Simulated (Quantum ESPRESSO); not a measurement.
**GdIn3: which magnetic order is lowest**

Wanted: the moments of GdIn3 and the energy of each order that was tried.

Method: PBE with U = 4.8 eV on Gd f (atomic projectors); plane waves with SSSP 1.3 efficiency PBE potentials, no spin-orbit coupling, in Quantum ESPRESSO 7.5.

### Step 1. The structure

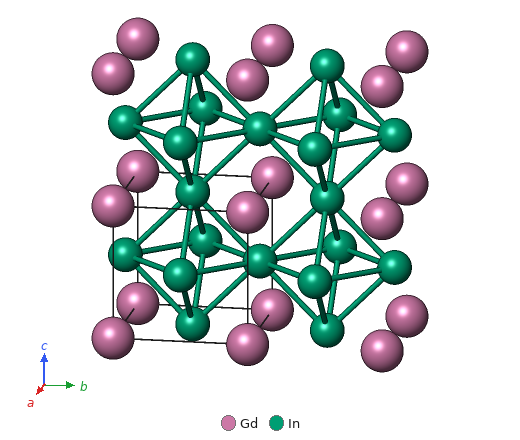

The starting structure, seen slightly off an axis (gadolinium pink, indium teal). 1×2×2 cells are drawn. Some periodic images of atoms are drawn too.

The cell comes from Materials Project 2023-11-01, a database of computed structures, and need not be the stable phase.

### Step 2. Run 1, typed as ferro +

The signs are those of the starting moments on the seeded atoms, the atoms that are given a moment.

pw.in reads:

```
&CONTROL
  calculation = 'scf'
  prefix = 'pwscf'
  outdir = './tmp'
  pseudo_dir = './pseudo'
  disk_io = 'nowf'
/
&SYSTEM
  ibrav = 0
  celldm(1) = 8
  nat = 4
  ntyp = 2
  ecutwfc = 50
  ecutrho = 400
  nbnd = 41
  occupations = 'smearing'
  smearing = 'fd'
  degauss = 0.00734986
  nspin = 2
  starting_magnetization(1) = 0.3889
  starting_magnetization(2) = 0
/
&ELECTRONS
  conv_thr = 8d-09
  electron_maxstep = 150
  mixing_beta = 0.3
/
ATOMIC_SPECIES
Gd    157.2500 Gd.paw.z_18.atompaw.wentzcovitch.v1.2.upf
In    114.8180 In.pbe-dn-rrkjus_psl.0.2.2.UPF
CELL_PARAMETERS alat
   1.0958853136559    0.0000000000000    0.0000000000000
   0.0000000000000    1.0958853136559    0.0000000000000
   0.0000000000000    0.0000000000000    1.0958853136559
ATOMIC_POSITIONS crystal
Gd      0.0000000000    0.0000000000    0.0000000000
In      0.5000000000    0.0000000000    0.5000000000
In      0.0000000000    0.5000000000    0.5000000000
In      0.5000000000    0.5000000000    0.0000000000
K_POINTS automatic
6 6 6 0 0 0
HUBBARD {atomic}
U Gd-4f 4.8000
```

Run with:

```
$ OMP_NUM_THREADS=1 mpirun -n 4 pw.x -nk 4 -in pw.in > pw.out
```

The program printed:

```text
Program PWSCF v.7.5 starts

     file Gd.paw.z_18.atompaw.wentzcovitch.v1.2.upf: wavefunction(s)  6S 0P 5D 0D 4F 0F renormalized
     file In.pbe-dn-rrkjus_psl.0.2.2.UPF: wavefunction(s)  5S renormalized
     Message from routine setup:
     using ibrav=0 with symmetry is DISCOURAGED, use correct ibrav instead

     K-points division:     npool     =       4
     Subspace diagonalization in iterative solution of the eigenvalue problem:

     G-vector sticks info
     --------------------
     sticks:   dense  smooth     PW     G-vecs:    dense   smooth      PW
     Sum        2449    1225    357                91047    32231    5185

     Using Slab Decomposition

     bravais-lattice index     =            0
     lattice parameter (alat)  =       8.0000  a.u.
     unit-cell volume          =     673.8532 (a.u.)^3
     number of atoms/cell      =            4
     number of atomic types    =            2
     number of electrons       =        57.00
     number of Kohn-Sham states=           41
     kinetic-energy cutoff     =      50.0000  Ry
     charge density cutoff     =     400.0000  Ry
     scf convergence threshold =      8.0E-09
     mixing beta               =       0.3000
     number of iterations used =            8  plain     mixing
     Exchange-correlation= PBE
                           (   1   4   3   4   0   0   0)
     Hubbard projectors: atomic
     Hubbard parameters of DFT+U (Dudarev formulation) in eV:
     U(Gd-4f) =  4.8000

     Internal variables: lda_plus_u =T, lda_plus_u_kind = 0

     Internal variables: orbital_resolved =F, hub_pot_fix =F, apply_U = F

     celldm(1)=   8.000000  celldm(2)=   0.000000  celldm(3)=   0.000000
     celldm(4)=   0.000000  celldm(5)=   0.000000  celldm(6)=   0.000000

     crystal axes: (cart. coord. in units of alat)
               a(1) = (   1.095885   0.000000   0.000000 )
               a(2) = (   0.000000   1.095885   0.000000 )
               a(3) = (   0.000000   0.000000   1.095885 )

     reciprocal axes: (cart. coord. in units 2 pi/alat)
               b(1) = (  0.912504  0.000000  0.000000 )
               b(2) = (  0.000000  0.912504  0.000000 )
               b(3) = (  0.000000  0.000000  0.912504 )

     PseudoPot. # 1 for Gd read from file:
     Gd.paw.z_18.atompaw.wentzcovitch.v1.2.upf
     Pseudo is Projector augmented-wave + core cor, Zval = 18.0
     Generated using ATOMPAW code
     Shape of augmentation charge: BESSEL
     Using radial grid of 1110 points,  8 beta functions with:
                l(1) =   0
                l(2) =   0
                l(3) =   1
                l(4) =   1
                l(5) =   2
                l(6) =   2
                l(7) =   3
                l(8) =   3
     Q(r) pseudized with 0 coefficients

     PseudoPot. # 2 for In read from file:
     In.pbe-dn-rrkjus_psl.0.2.2.UPF
     Pseudo is Ultrasoft + core correction, Zval = 13.0
     Generated using "atomic" code by A. Dal Corso  v.5.0.99 svn rev. 10869
     Using radial grid of 1241 points,  6 beta functions with:
                l(1) =   0
                l(2) =   0
                l(3) =   1
                l(4) =   1
                l(5) =   2
                l(6) =   2
     Q(r) pseudized with 0 coefficients

     atomic species   valence    mass     pseudopotential
     Gd               18.00   157.25000     Gd( 1.00)
     In               13.00   114.81800     In( 1.00)

     Starting magnetic structure
     atomic species   magnetization
     Gd              0.389
     In              0.000

     48 Sym. Ops., with inversion, found

   Cartesian axes

     site n.     atom                  positions (alat units)
         1        Gd     tau(   1) = (   0.0000000   0.0000000   0.0000000  )
         2        In     tau(   2) = (   0.5479427   0.0000000   0.5479427  )
         3        In     tau(   3) = (   0.0000000   0.5479427   0.5479427  )
         4        In     tau(   4) = (   0.5479427   0.5479427   0.0000000  )

     number of k points=    20  Fermi-Dirac smearing, width (Ry)=  0.0073
                       cart. coord. in units 2pi/alat
        k(    1) = (   0.0000000   0.0000000   0.0000000), wk =   0.0046296
        k(    2) = (   0.0000000   0.0000000   0.1520840), wk =   0.0277778
        k(    3) = (   0.0000000   0.0000000   0.3041681), wk =   0.0277778
        k(    4) = (   0.0000000   0.0000000  -0.4562521), wk =   0.0138889
        k(    5) = (   0.0000000   0.1520840   0.1520840), wk =   0.0555556
        [... 15 further k-points ...]

     Dense  grid:    91047 G-vectors     FFT dimensions: (  60,  60,  60)

     Smooth grid:    32231 G-vectors     FFT dimensions: (  40,  40,  40)

     Generating pointlists ...
     new r_m :   0.3196 (alat units)  2.5572 (a.u.) for type    1
     new r_m :   0.3196 (alat units)  2.5572 (a.u.) for type    2

     Initial potential from superposition of free atoms

     starting charge      56.9837, renormalised to      57.0000

     STARTING HUBBARD OCCUPATIONS:

     =================== HUBBARD OCCUPATIONS ===================
     ------------------------ ATOM    1 ------------------------
     Tr[ns(  1)] (up, down, total) =   7.00000  0.00000  7.00000
     Atomic magnetic moment for atom   1 =   7.00000
     [... lines left out ...]
     Number of occupied Hubbard levels =    7.0000

     Atomic wfc used for Hubbard projectors are NOT orthogonalized

     Starting wfcs are   59 randomized atomic wfcs
     Checking if some PAW data can be deallocated...

     Self-consistent Calculation

     iteration #  1     ecut=    50.00 Ry     beta= 0.30
     Davidson diagonalization with overlap
     ethr =  1.00E-02,  avg # of iterations =  4.2

     =================== HUBBARD OCCUPATIONS ===================
     ------------------------ ATOM    1 ------------------------
     Tr[ns(  1)] (up, down, total) =   7.00947  0.08563  7.09510
     Atomic magnetic moment for atom   1 =   6.92384
     [... lines left out ...]
     Number of occupied Hubbard levels =    7.0951

     Threshold (ethr) on eigenvalues was too large:
     Diagonalizing with lowered threshold

     Davidson diagonalization with overlap
     ethr =  5.20E-04,  avg # of iterations =  3.7

     total energy              =   -1118.50949809 Ry
     estimated scf accuracy    <       0.30420464 Ry

     total magnetization       =     7.44 Bohr mag/cell
     absolute magnetization    =     7.71 Bohr mag/cell

     iteration #  2     ecut=    50.00 Ry     beta= 0.30
     Davidson diagonalization with overlap
     ethr =  5.34E-04,  avg # of iterations =  2.0

     total energy              =   -1118.61062171 Ry
     estimated scf accuracy    <       0.13370642 Ry

     total magnetization       =     7.39 Bohr mag/cell
     absolute magnetization    =     7.58 Bohr mag/cell

     iteration #  3     ecut=    50.00 Ry     beta= 0.30
     Davidson diagonalization with overlap
     ethr =  2.35E-04,  avg # of iterations =  1.6

     total energy              =   -1118.64514960 Ry
     estimated scf accuracy    <       0.03123147 Ry

     total magnetization       =     7.29 Bohr mag/cell
     absolute magnetization    =     7.49 Bohr mag/cell

     [... further iterations left out ...]

     iteration #  8     ecut=    50.00 Ry     beta= 0.30
     Davidson diagonalization with overlap
     ethr =  6.45E-09,  avg # of iterations =  4.7

     total energy              =   -1118.64900730 Ry
     estimated scf accuracy    <       0.00000482 Ry

     total magnetization       =     7.15 Bohr mag/cell
     absolute magnetization    =     7.32 Bohr mag/cell

     iteration #  9     ecut=    50.00 Ry     beta= 0.30
     Davidson diagonalization with overlap
     ethr =  6.45E-09,  avg # of iterations =  2.1

     total energy              =   -1118.64900798 Ry
     estimated scf accuracy    <       0.00000058 Ry

     total magnetization       =     7.15 Bohr mag/cell
     absolute magnetization    =     7.32 Bohr mag/cell

     iteration # 10     ecut=    50.00 Ry     beta= 0.30
     Davidson diagonalization with overlap
     ethr =  1.02E-09,  avg # of iterations =  4.3

     total energy              =   -1118.64900861 Ry
     estimated scf accuracy    <       0.00000008 Ry

     total magnetization       =     7.14 Bohr mag/cell
     absolute magnetization    =     7.31 Bohr mag/cell

     iteration # 11     ecut=    50.00 Ry     beta= 0.30
     Davidson diagonalization with overlap
     ethr =  1.42E-10,  avg # of iterations =  4.2

     Magnetic moment per site  (integrated on atomic sphere of radius R)
     atom   1 (R=0.320)  charge= 16.0518  magn=  7.1298
     atom   2 (R=0.320)  charge= 11.8649  magn= -0.0174
     atom   3 (R=0.320)  charge= 11.8649  magn= -0.0174
     atom   4 (R=0.320)  charge= 11.8649  magn= -0.0174

     End of self-consistent calculation

     =================== HUBBARD OCCUPATIONS ===================
     ------------------------ ATOM    1 ------------------------
     Tr[ns(  1)] (up, down, total) =   7.01049  0.02547  7.03596
     Atomic magnetic moment for atom   1 =   6.98502
     [... lines left out ...]
     Number of occupied Hubbard levels =    7.0360

     [... lines left out ...]
     the Fermi energy is    12.2696 ev

!    total energy              =   -1118.64900866 Ry
     estimated scf accuracy    <          5.6E-09 Ry
     smearing contrib. (-TS)   =      -0.00373466 Ry
     internal energy E=F+TS    =   -1118.64527400 Ry

     The total energy is F=E-TS. E is the sum of the following terms:
     one-electron contribution =    -213.64020112 Ry
     hartree contribution      =     156.82514913 Ry
     xc contribution           =    -166.67217385 Ry
     ewald contribution        =    -429.59915853 Ry
     Hubbard energy            =       0.00262266 Ry
     one-center paw contrib.   =    -465.56151230 Ry

     total magnetization       =     7.14 Bohr mag/cell
     absolute magnetization    =     7.31 Bohr mag/cell

     convergence has been achieved in  11 iterations

=------------------------------------------------------------------------------=
   JOB DONE.
=------------------------------------------------------------------------------=
```

The job ended after 57 s (4 MPI ranks of Intel Xeon Platinum 8375C at 2.90GHz (Ice Lake), shared host; peak memory 1.4 GiB; 3.8 min of CPU time).

Spin moment in the atom's sphere by atom:

```
atom  spin moment in the atom's sphere (μB)
 Gd1                                   7.13
 In2                                  -0.02
 In3                                  -0.02
 In4                                  -0.02
```

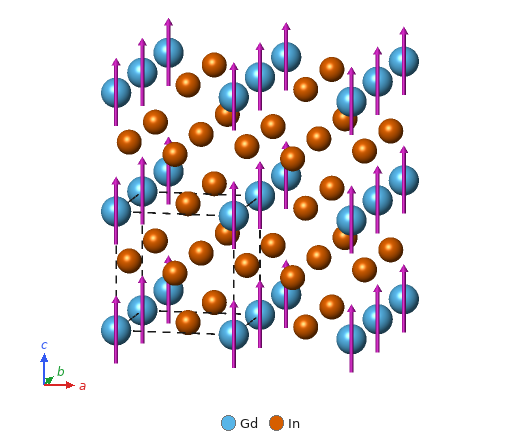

Spin moment in the atom's sphere as arrows, the longest 7.13 μB. Up and down stand for the sign. Arrows give size and sign along the axis of quantisation, drawn up and down the page. 2×2×2 cells are drawn. Some periodic images of atoms are drawn too.

Numbers from this step:

| Quantity | Value |
| --- | --- |
| smearing term TS | 0.05081 eV |
| magnetization | 7.145 μB |
| absolute magnetization | 7.313 μB |
| final state | ferromagnetic |

(Part 1 of 3 ends here.)

[Logs and program files are shortened in this print: banners, set-up blocks, solver, clock and traceback lines can be left out without a mark of their own.]

[Logs are printed without paths, hosts, clocks, repeated set-up lines and the standing remarks that a program may print on its own settings, such as how far it seeks lower states.]

[Hosts, paths, dates, database ids (printed as entryN), source tags and the programs' standing remarks are cut or masked in the printed files.]

[Where a cell is said to come from a database of computed structures, the database is the Materials Project.]
